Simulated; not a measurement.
## KCl (Sylvite): pressure against volume, fitted and tested on a withheld row

System: KCl (Sylvite), 1 K and 1 Cl in the cell, space group Fm-3m. From the study “KCl (Sylvite, Fm-3m): a volume series of phonon spectra”.

Method: DFT LDA, scalar-relativistic, plane waves, PAW. Settings shared by all rows: cutoff 420 eV, 8×8×8 k-mesh, fixed occupations.

Each row is one run; the cell is scaled evenly and the fractional positions agree within 0.0002.

Computed values, one withheld (times on 4 threads of Arm Neoverse V2, shared host):

| volume (Å³/atom) | pressure (GPa) | time |
| --- | --- | --- |
| 27.211 | 0.787 | 0.37 s |
| 27.632 | 0.371 | 0.44 s |
| 28.474 | -0.357 | 0.86 s |
| 28.895 | ? | 0.38 s |
| 29.456 | -1.055 | 0.38 s |

Q: What pressure should the row at volume = 28.895 Å³/atom hold? Fit a suitable law to the other rows.

**Law.** The bulk modulus is B = −dP/d ln V, and it changes with volume, so the pressure is fitted as a parabola in u = ln(V/28.474). In symbols, P = c0 + c1 u + c2 u², with pressure in GPa.

**Fit.** Least squares on 4 rows gives c0 = -0.35773, c1 = -22.5514 and c2 = 58.7631.

| volume (Å³/atom) | u | computed | fit | computed − fit |
| --- | --- | --- | --- | --- |
| 27.211 | -0.04537 | 0.787 | 0.7864 | 0.0006 |
| 27.632 | -0.030017 | 0.371 | 0.3721 | -0.0011 |
| 28.474 | 0 | -0.357 | -0.3577 | 0.0007 |
| 29.456 | 0.033906 | -1.055 | -1.0548 | -0.0002 |

At V = 28.474, where u = 0, the slope gives B = −dP/d ln V = 22.6 GPa. The fit crosses zero pressure at u = -0.0153, V = 28.04 Å³/atom.

**Prediction.** At volume = 28.895 Å³/atom, u = 0.014677, so the law predicts -0.6761 GPa. The computed value is -0.674 GPa, 0.0021 above the prediction (0.3 % of it). The row lies between fitted rows, so this is an interpolation.

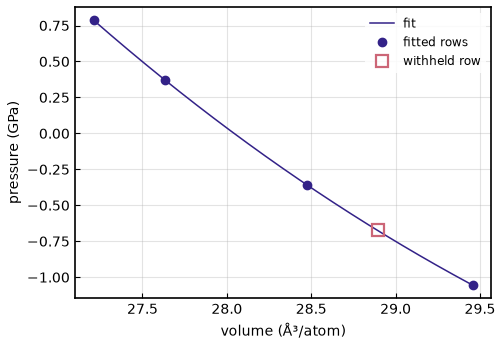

The rows, the fitted law and the withheld row.

[Hosts, paths, dates, database ids (printed as entryN), source tags and the programs' standing remarks are cut or masked in the printed files.]

[A step with changed settings may run another functional than the one named; its input shows which.]
